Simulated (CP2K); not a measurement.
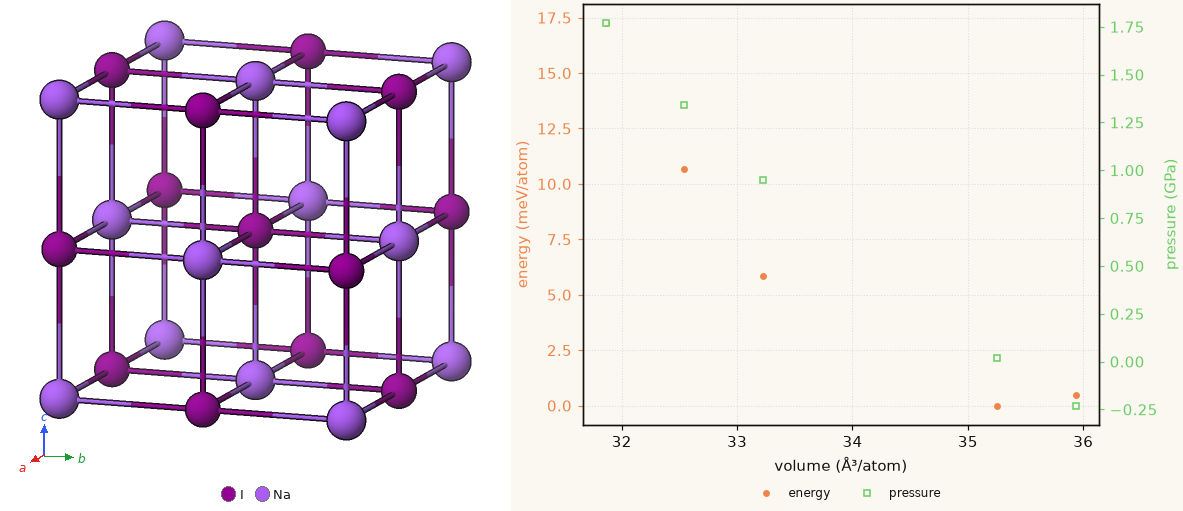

The plot gives the computed energy and pressure against volume for NaI, space group Fm-3m (No. 225). The conventional cell is drawn beside the plot.

Structure:
```yaml
crystal:
  lattice:
    - [4.57696, 0.00000, 0.00000]
    - [2.28848, 3.96376, 0.00000]
    - [2.28848, 1.32125, 3.73707]
  atoms:
    - { symbol: I, position: [0.50000, 0.50000, 0.50000] }
    - { symbol: Na, position: [0.00000, 0.00000, 0.00000] }
```

Computed with CP2K 2026.2: DFT in Gaussian orbitals with a plane-wave density, no spin polarisation; energies at scaled volumes of the given cell, shape and fractions fixed, counted from the fit's minimum, third-order Birch-Murnaghan fit. Level: PBE.

| setting | value |
| --- | --- |
| k mesh | 7×7×7 |
| occupations | Fermi–Dirac |
| smearing width | 0.05 eV |
| potentials | GTH PBE with UZH TZVP basis |
| density cutoff | 18370 eV |
| program settings | ngrids 5, basis sets I TZVP-MOLOPT-PBE-GTH-q7, basis sets Na TZVP-MOLOPT-PBE-GTH-q1, cutoff ry 1350 Ry, rel cutoff ry 60 Ry |

The points at volume 33.90 Å³/atom and 34.58 Å³/atom are left out of the plot. What values does the calculation give there?

```tsv
volume (Å³/atom)	energy (meV/atom)	pressure (GPa)
33.90	2.56	0.61
34.58	0.66	0.30
```

The PBE equation of state behind this (2 atoms in its input) needed 2.4 min (wall time) on one thread of Arm Neoverse V2. The host was shared with other jobs, which can slow a run.
